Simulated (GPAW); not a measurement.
# Angle-resolved view of bilayer T-SnS2, part 3 of 5

How far below the vacuum do the levels of bilayer T-SnS2 lie, and where along the normal do they sit? Spin–orbit coupling is left out of the bands unless a step names it.

GPAW 26.7.0; DFT, PBEsol, PAW datasets of GPAW, plane waves, scalar-relativistic.

So far, gap on the k-mesh (eV): step 2 (the crystal that the slab is cut from) 1.34.

## Step 4: Layer-resolved bands, DOS and potential

The main run: bands along the zone's path, each state's share in the top and middle regions, the DOS and the planar potential.

run.py reads:

```python
import json
import numpy as np
from ase import Atoms
from ase.parallel import paropen
from gpaw import GPAW, PW, FermiDirac, Mixer, MixerDif, setup_paths

setup_paths.insert(0, '.')
atoms = Atoms(['S', 'Sn', 'S', 'S', 'Sn', 'S'],
              cell=[[3.614918, -6e-06, 0.0], [-1.807464, 3.130608, 0.0], [0.0, 0.0, 24.091539]],
              scaled_positions=[[0.333333, 0.666667, 0.689549], [0.666667, 0.333333, 0.627976], [-0.0, 0.0, 0.566409], [0.666667, 0.333333, 0.433616], [0.333333, 0.666667, 0.372041], [0.0, -0.0, 0.310425]],
              pbc=(True, True, True))
params = dict(mode=PW(420),
              xc='PBEsol',
              kpts={'size': (12, 12, 1), 'gamma': True},
              occupations=FermiDirac(0.02),
              nbands=-9,
              maxiter=200,
              txt='gs.txt',
              mixer=Mixer(0.05, 8, 80))
atoms.calc = calc = GPAW(**params)
atoms.get_potential_energy()
ef = calc.get_fermi_level()
nk, ns = len(calc.get_ibz_k_points()), calc.get_number_of_spins()
out = dict(free=atoms.get_potential_energy(force_consistent=True), ef=ef, nel=calc.get_number_of_electrons(), cell=atoms.cell[:], frac=atoms.get_scaled_positions(wrap=False),
           eig=[[calc.get_eigenvalues(k, s) for k in range(nk)] for s in range(ns)], forces=atoms.get_forces(apply_constraint=False))
out['v'] = calc.get_electrostatic_potential().mean(axis=(0, 1))
out['site_potential'] = calc.get_atomic_electrostatic_potentials()
dos = calc.dos(shift_fermi_level=False)
e = ef + np.arange(-30, 12, 0.05)
out['e'], out['dos'] = e - ef, dos.raw_dos(e, width=0.12)
kpts = [[0.333333, 0.333333, 0.0], [0.316667, 0.316667, 0.0], [0.3, 0.3, 0.0], [0.283333, 0.283333, 0.0], ..., [0.35, 0.3, 0.0]]  # list cut here
bands = calc.fixed_density(kpts=kpts, symmetry='off', txt='bands.txt', convergence={'bands': -2})
out['band_e'] = [[bands.get_eigenvalues(k, s) for k in range(len(kpts))] for s in range(ns)]
bands.write('bands.gpw', mode='all')
with paropen('out.json', 'w') as f:
    json.dump(out, f, default=lambda a: a.tolist())
```

On the command line:

```sh
gpaw-setup -f PBEsol S > setup.log
gpaw-setup -f PBEsol Sn > setup.log
OMP_NUM_THREADS=1 mpirun -n 4 gpaw python run.py > run.log
```

Numbers of over 12 decimals in the logs are rounded to 6 here.

Output:

```text
__  _  _
 | _ |_)|_||  |
 |__||  | ||/\| - 26.7.0

units:  Angstrom and eV
cores:  4
OpenMP: True

Versions:

Paths:

Git-hashes:

OMP_NUM_THREADS: 1

Environment variables:
  GPAW_CPUPY:          False
  GPAW_DEBUG:          False
  GPAW_MPI_BACKEND:    cgpaw
  GPAW_MPI_OPTIONS:    None
  GPAW_NO_C_EXTENSION: False
  GPAW_NO_GPU_MPI:     False
  GPAW_TRACE:          False
  GPAW_USE_GPUS:       False

Input parameters:
  mode=PW(ecut=420.0),
  kpts=MonkhorstPack(size=(12, 12, 1), gamma=True),
  maxiter=200,
  mixer=Pulay(name='pulay', nmaxold=8, beta=0.05, weight=80, sigma=0.015, g_ss=None),
  nbands=-9,
  occupations=Occupations(name='fermi-dirac', width=0.02, fixmagmom=False),
  xc=XC(name='PBEsol')

Diagonalizing LCAO Hamiltonian
Converting LCAO to pw mode

         S

            Sn

       S

            S
         Sn

       S

Atoms  # Å, Bohr magnetons
|   | symbol |         x |        y |         z |    initial magnetic moments |
|---|--------|-----------|----------|-----------|-----------------------------|
| 0 |      S | -0.000005 | 2.087071 | 16.612297 | ( 0.0000,  0.0000,  0.0000) |
| 1 |     Sn |  1.807459 | 1.043531 | 15.128908 | ( 0.0000,  0.0000,  0.0000) |
| 2 |      S |  0.000000 | 0.000000 | 13.645665 | ( 0.0000,  0.0000,  0.0000) |
| 3 |      S |  1.807459 | 1.043531 | 10.446477 | ( 0.0000,  0.0000,  0.0000) |
| 4 |     Sn | -0.000005 | 2.087071 |  8.963040 | ( 0.0000,  0.0000,  0.0000) |
| 5 |      S |  0.000000 | 0.000000 |  7.478616 | ( 0.0000,  0.0000,  0.0000) |

Unit cell  # Å
| periodic |         x |         y |         z |   lengths |     angles |
|----------|-----------|-----------|-----------|-----------|------------|
|      yes |  3.614918 | -0.000006 |  0.000000 |  3.614918 |  90.000000 |
|      yes | -1.807464 |  3.130608 |  0.000000 |  3.614918 |  90.000000 |
|      yes |  0.000000 |  0.000000 | 24.091539 | 24.091539 | 120.000186 |

Number of symmetries: 1
Symmetry operations  # r_c * U_cc + t_c -> r_c
|   | kind |            matrix            |
|---|------|------------------------------|
| 0 |  E   |  1, 0, 0,  0, 1, 0,  0, 0, 1 |

BZ-sampling:
  Number of BZ points: 144
  Number of IBZ points: 74

  Monkhorst-Pack size: [12, 12, 1]
  Monkhorst-Pack shift: [0.041667, 0.041667, 0.0]

K-points  # in reciprocal-cell coordinates
|     |                                coordinates |     weight |
|-----|--------------------------------------------|------------|
|   0 | ( -0.00000000,  -0.00000000,   0.00000000) | 0.00694444 |
|   1 | ( -0.00000000,   0.08333333,   0.00000000) | 0.01388889 |
|   2 | ( -0.00000000,   0.16666667,   0.00000000) | 0.01388889 |
|   3 | ( -0.00000000,   0.25000000,   0.00000000) | 0.01388889 |
|   4 | ( -0.00000000,   0.33333333,   0.00000000) | 0.01388889 |
|   5 | ( -0.00000000,   0.41666667,   0.00000000) | 0.01388889 |
|   6 | ( -0.00000000,   0.50000000,   0.00000000) | 0.00694444 |
|   7 | (  0.08333333,  -0.41666667,   0.00000000) | 0.01388889 |
|   8 | (  0.08333333,  -0.33333333,   0.00000000) | 0.01388889 |
|   9 | (  0.08333333,  -0.25000000,   0.00000000) | 0.01388889 |
| ... |                                            |            |
|  73 | (  0.50000000,   0.50000000,   0.00000000) | 0.00694444 |

Plane wave coefficients: 5382
Cutoff: 420.0 eV

Spin-components: 1 (collinear spins)
Bands:           35
Projectors:      32
Spin-degeneracy: 2
Datatype:        complex128

  Storage: CPU
  Wave functions: 217_684_320 bytes (54_421_080 per core)
  Projectors: 161_708_352 bytes (40_427_088 per core)

Parallelization:
  kpt:    4
  domain: 1
  band:   1

Density:
  Valence electrons: 52.0
  Components: 1
  Grid points: [ 18  18 120]
  Charge: 0.0  # |e|

Potential:
  Grid points: [ 18  18 120]

species:
  S:
    name:    Sulfur
    Z:       16.0
    valence: 6
    core:    10
    charge:  0.0  # [|e|]
    compensation charges:
      type: gauss
      rc: 0.24  # [Å]
      lmax: 2
    cutoffs:
      filter: 1.77  # [Å]
      core: 1.66  # [Å]
    projectors
    | kind |    occ | energy [eV] | rcut [Å] |
    |------|--------|-------------|----------|
    |   3s |  2.000 |     -17.192 |    0.974 |
    |   3p |  4.000 |      -6.978 |    0.979 |
    |    s |        |      10.020 |    0.974 |
    |    p |        |      20.234 |    0.979 |
    |    d |        |       0.000 |    0.900 |

    Using partial waves for S as LCAO basis

  Sn:
    name:    Tin
    Z:       50.0
    valence: 14
    core:    36
    charge:  0.0  # [|e|]
    compensation charges:
      type: gauss
      rc: 0.38  # [Å]
      lmax: 2
    cutoffs:
      filter: 2.23  # [Å]
      core: 2.35  # [Å]
    projectors
    | kind |    occ | energy [eV] | rcut [Å] |
    |------|--------|-------------|----------|
    |   5s |  2.000 |     -10.584 |    1.201 |
    |   5p |  2.000 |      -3.711 |    1.270 |
    |   4d | 10.000 |     -25.798 |    1.185 |
    |    s |        |      16.628 |    1.201 |
    |    p |        |      23.501 |    1.270 |
    |    d |        |       1.413 |    1.185 |

    Using partial waves for Sn as LCAO basis

Reference energy: -379232.604010  # eV

eigensolver:
  PPCG
  Converge bands: occupied
  niter=2

density mixing:
  Pulay-Mixer
  Linear mixing parameters: 0.05
  Old densities: 8
  Fourier metric: weight=80, sigma=0.015

occupation numbers:
  Fermi-Dirac:
    width: 0.0200  # eV

poisson solver:
  ecut: 3360.0  # eV

xc functional:
  name: PBEsol with 2 nearest neighbor stencil

Initialization done in: 4.204 s

convergence criteria:
- Maximum [total energy] change in last 3 cyles: 0.0005 eV / valence electron
- Maximum integral of absolute [dens]ity change: 0.0001 electrons / valence electron
- Maximum integral of absolute [eigenst]ate change: 4e-08 eV^2 / valence electron
maximum number of iterations: 200

SCF iterations
|iter     |     time |      energy | eigst |  dens |
|---------|----------|-------------|-------|-------|
|iter:   1|       0s |  -29.502586 | +0.21 |       |
|iter:   2|       3s |  -29.391677 | -1.43 | -1.15 |
|iter:   3|       7s |  -28.899205 | -2.03 | -1.21 |
|iter:   4|      10s |  -28.768945 | -1.85 | -1.38 |
|iter:   5|      14s |  -28.709838 | -2.46 | -1.63 |
|iter:   6|      18s |  -28.743180 | -2.48 | -1.86 |
|iter:   7|      22s |  -28.701958 | -2.76 | -1.98 |
|iter:   8|      26s |  -28.702182 | -4.29 | -2.96 |
|iter:   9|      29s |  -28.701945c| -4.81 | -2.95 |
|iter:  10|      33s |  -28.701976c| -5.34 | -3.15 |
|iter:  11|      37s |  -28.701935c| -5.50 | -3.39 |
|iter:  12|      41s |  -28.701945c| -6.33 | -3.83 |
|iter:  13|      44s |  -28.701943c| -6.67 | -3.91 |
|iter:  14|      48s |  -28.701944c| -7.61c| -4.24c|

Converged in 14 steps
SCF loop duration: 50.998 s (3.643 s/step)
Energy contributions relative to reference atoms: (reference = -379232.604010)

Energy contributions:
  Kinetic:          42.939637
  Coulomb:         -39.313779
  Zero:              0.115387
  External:          0.000000
  Xc:              -32.443189
  Entropy:          -0.000000
  Spinorbit:         0.000000
  ----------------------------
  Free energy:     -28.701944
  Extrapolated:    -28.701944

dipole moment: (-11.605475, -20.102395, 0.000621)  # |e|*Ang

Fermi level: -0.224
Eigenvalues  # (at kpt = [-0.000, -0.000, 0.000])
| band index |      eig [eV] | occ [0-2] |
|------------|---------------|-----------|
|          0 |       -21.876 |     2.000 |
|        ... |               |           |
|         18 |        -1.639 |     2.000 |
|         19 |        -1.639 |     2.000 |
|         20 |        -1.603 |     2.000 |
|         21 |        -1.603 |     2.000 |
|         22 |        -1.232 |     2.000 |
|         23 |        -1.232 |     2.000 |
|         24 |        -1.193 |     2.000 |
|         25 |        -1.193 |     2.000 |
|         26 |         1.225 |     0.000 |
|         27 |         1.764 |     0.000 |
|         28 |         2.641 |     0.000 |
|         29 |         2.683 |     0.000 |
|         30 |         4.294 |     0.000 |
|         31 |         4.294 |     0.000 |
|         32 |         4.334 |     0.000 |
|         33 |         4.334 |     0.000 |
|         34 |         5.167 |     0.000 |

Gap: 1.421 eV
Transition (v -> c):
  (s=0, k=22, n=25, [0.17, -0.17, 0.00]) -> (s=0, k=67, n=26, [0.50, -0.00, 0.00])
Direct/indirect transitions are different
Direct gap: 1.692 eV
Transition at: (s=0, k=67, n=25, [0.50, -0.00, 0.00])

Forces  # eV/Ang
|        x |        y |        z |
|----------|----------|----------|
|  0.00000 | -0.00001 | -0.01056 |  # S    0
| -0.00002 |  0.00002 |  0.01576 |  # Sn   1
|  0.00002 | -0.00003 | -0.00654 |  # S    2
| -0.00001 |  0.00001 |  0.01003 |  # S    3
|  0.00002 | -0.00001 | -0.02026 |  # Sn   4
|  0.00000 | -0.00000 |  0.01102 |  # S    5

Force computation time: 0.374  # s

timing:  # [seconds]
  Total:  178.171  # ━━━━━━━━━━━━━━━━━━━━━━━━━━━━━━━━━━━━━━━━━━━━━━━━━━━━━━━━
  Init:     3.833  # ━
  SCF:     50.998  # ━━━━━━━━━━━━━━━━
  Forces:   0.374  #

Max RSS: 392.355  # MiB
```

Wall time 3 min (4 MPI ranks of Intel Xeon 6975P-C (Granite Rapids), shared host); 12 min of CPU time.

This step gave:

```
free energy                                                         : -28.70 eV
Fermi energy                                                        : -0.2236 eV
gap on the k-mesh                                                   : 1.421 eV
ionisation potential, upper face                                    : 6.670 eV
upper vacuum level less the lowest empty level (Kohn–Sham affinity) : 5.248 eV
ionisation potential, lower face                                    : 6.670 eV
```

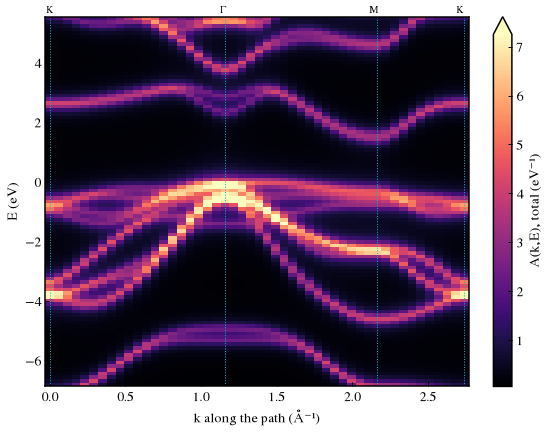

A(k,E), total over k along the path and E. Zero: valence-band maximum.

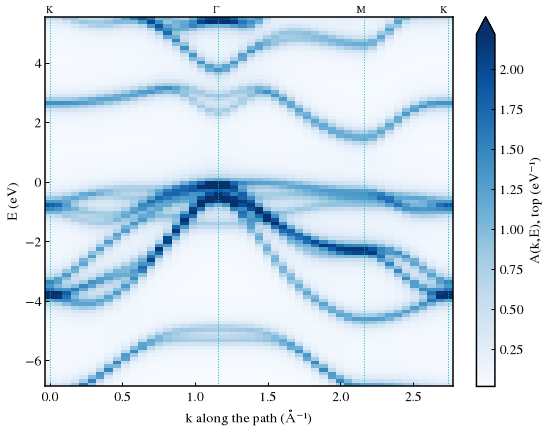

A(k,E), top over k along the path and E. Zero: valence-band maximum.

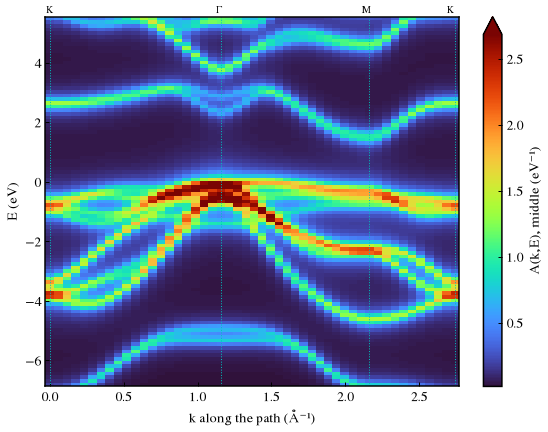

A(k,E), middle over k along the path and E. Zero: valence-band maximum.

Peaks of A(k,E) at the labelled points: for each region the eleven nearest the zero at most, each over 6 % of that point's highest, and the highest may be left out; weight and spread sum the levels within three half widths or 0.3 eV, so near peaks share levels. Peaks of the spectral function, the first 40 of 54 rows:

```tsv
point	weight on	E (eV)	A (1/eV)	weight near the peak	rms spread of levels (eV)
K	total	-3.79	7.957	6	0.204
K	total	-3.39	5.317	5	0.196
K	total	-0.81	5.922	4	0.134
K	total	2.63	4.236	2	0.016
K	top	-3.79	2.511	1.853	0.198
K	top	-3.39	1.515	1.463	0.188
K	top	-0.81	1.84	1.17	0.124
K	top	2.65	1.395	0.654	0.003
K	middle	-3.79	2.561	2.03	0.21
K	middle	-3.39	1.949	1.693	0.199
K	middle	-0.81	2.231	1.508	0.134
K	middle	2.63	1.389	0.656	0.016
Γ	total	-5.31	2.407	2	0.202
Γ	total	-4.93	2.407	2	0.202
Γ	total	-1.41	2.545	1	0
Γ	total	-0.51	10.59	9	0.222
Γ	total	-0.11	9.568	8	0.205
Γ	total	2.35	2.396	1	0
Γ	total	2.87	2.454	1	0
Γ	total	3.77	4.316	2	0.021
Γ	total	5.43	6.309	3	0.019
Γ	top	-5.31	0.784	0.672	0.202
Γ	top	-4.93	0.832	0.672	0.202
Γ	top	-1.41	0.752	0.296	0
Γ	top	-0.51	3.051	2.579	0.221
Γ	top	-0.11	2.719	2.269	0.204
Γ	top	2.35	0.799	0.334	0
Γ	top	2.87	0.84	0.345	0
Γ	top	3.77	1.363	0.628	0.021
Γ	top	5.41	2.453	1.166	0.018
Γ	middle	-5.31	0.792	0.618	0.201
Γ	middle	-4.93	0.698	0.618	0.201
Γ	middle	-1.41	0.91	0.354	0
Γ	middle	-0.51	4.03	3.466	0.222
Γ	middle	-0.11	3.766	3.132	0.207
Γ	middle	2.35	0.646	0.268	0
Γ	middle	2.87	0.612	0.243	0
Γ	middle	3.77	1.284	0.597	0.021
Γ	middle	5.43	1.338	0.633	0.019
M	total	-4.61	4.102	2	0.034
```

The planar mean, electrostatic potential oscillates, so the rows of the table below give means over windows of 1 Å about each position, cut where the curve ends. Its maxima inside the range that stand out by 2 % of the span (Å: eV): 8.1: -4.34, 9.8: -4.42, 12.0: 6.22, 14.3: -4.43, 16.0: -4.36. Its minima: 7.5: -12.9, 8.9: -16.1, 10.4: -13.0, 13.7: -13.0, 15.2: -16.1, 16.6: -13.0.

From the valence-band maximum. The planar mean, electrostatic potential by z; means over each step:

```tsv
z (Å)	planar mean, electrostatic potential (eV)
0	6.67
1	6.67
2	6.67
3	6.67
4	6.67
5	6.65
6	6.09
7	-3.01
8	-7.37
9	-12.8
10	-7.73
11	-1.69
12	5.94
13	-0.135
14	-8.20
15	-12.5
16	-7.13
17	-4.56
18	5.89
19	6.63
20	6.67
21	6.67
22	6.67
23	6.67
```

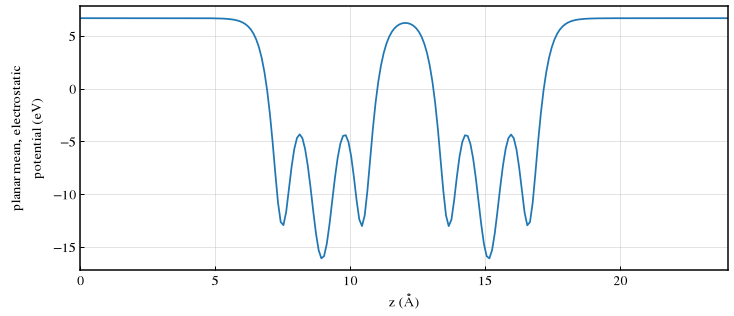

Planar mean, electrostatic potential, plotted against z.

The DOS has structure finer than the step of the table below, so its rows give means over 2 eV, whole bins alone (the curve runs from -22.2 to 5.14 eV). Peaks (eV: height): -20.7: 69.4, -11.1: 9.97, -0.5: 11.4.

The DOS by E, zero at the valence-band maximum; means over each step:

```tsv
E (eV)	DOS (states/eV/cell)
-20	9.91
-18	0
-16	0
-14	0.470
-12	3.25
-10	0.284
-8	0.149
-6	1.79
-4	2.35
-2	3.98
0	3.73
2	1.74
4	0.989
```

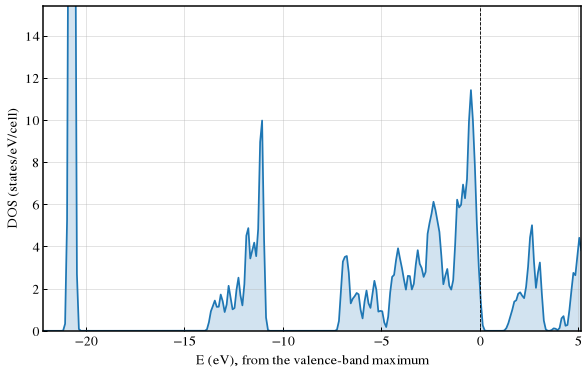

DOS against E. The peaks of deep states run off the scale.

Electrostatic potential energy averaged over the atom's compensation charge by atom:

```tsv
atom	electrostatic potential energy averaged over the atom's compensation charge (eV)
S1	-187
Sn2	-105
S3	-187
S4	-187
Sn5	-105
S6	-187
```

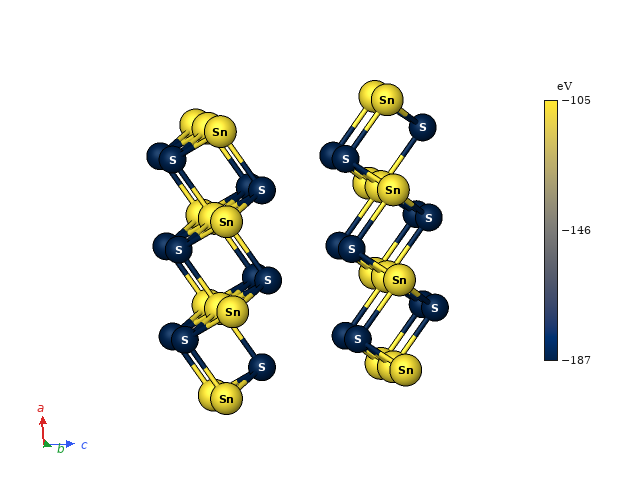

Atoms coloured by electrostatic potential energy averaged over the atom's compensation charge. 2×1×1 cells are drawn. Some periodic images of atoms are drawn too.

States with weight above 0.08 nearest the zero at K of the zone, within the window kept, -7.1 to 5.6 eV (levels that the program groups as degenerate share a row):

```tsv
E (eV)	weight, total	weight, top	weight, middle
-3.80	1.00	0.03	0.22
-3.79	1.00	0.49	0.43
-3.70	1.00	0.40	0.29
-3.37	2.00	0.54	0.76
-0.99	1.00	0.27	0.37
-0.83	1.00	0.01	0.43
-0.81	1.00	0.66	0.33
-0.62	1.00	0.23	0.38
2.61	1.00	0.00	0.33
2.64	1.00	0.65	0.33
```

States with weight above 0.08 nearest the zero at Γ of the zone, within the window kept, -7.1 to 5.6 eV (levels that the program groups as degenerate share a row):

```tsv
E (eV)	weight, total	weight, top	weight, middle
-1.43	1.00	0.30	0.35
-0.65	1.00	0.31	0.33
-0.53	2.00	0.65	0.84
-0.49	2.00	0.49	0.70
-0.12	2.00	0.70	0.73
-0.08	2.00	0.43	0.86
2.33	1.00	0.33	0.27
2.88	1.00	0.34	0.24
3.75	1.00	0.34	0.32
3.79	1.00	0.28	0.28
```

States with weight above 0.08 nearest the zero at M of the zone, within the window kept, -7.1 to 5.6 eV (levels that the program groups as degenerate share a row):

```tsv
E (eV)	weight, total	weight, top	weight, middle
-2.37	1.00	0.36	0.33
-2.33	1.00	0.28	0.36
-2.32	1.00	0.28	0.30
-2.18	1.00	0.36	0.33
-0.77	1.00	0.26	0.34
-0.55	1.00	0.33	0.36
-0.38	1.00	0.28	0.43
-0.27	1.00	0.25	0.44
1.42	1.00	0.38	0.30
1.59	1.00	0.29	0.28
```

The largest force component on a free atom is 0.020 eV/Å, so the atoms are at rest for these settings too.

[end of part 3 of 5]

[Logs are printed without paths, hosts, clocks, repeated set-up lines and the standing remarks that a program may print on its own settings, such as how far it seeks lower states.]

[Hosts, paths, dates, database ids (printed as entryN), source tags and the programs' standing remarks are cut or masked in the printed files.]

[Maps of the electrostatic potential energy from the unnamed code leave out the sawtooth potential of an applied field or a dipole correction, so their vacuum need not be flat; work functions include it.]
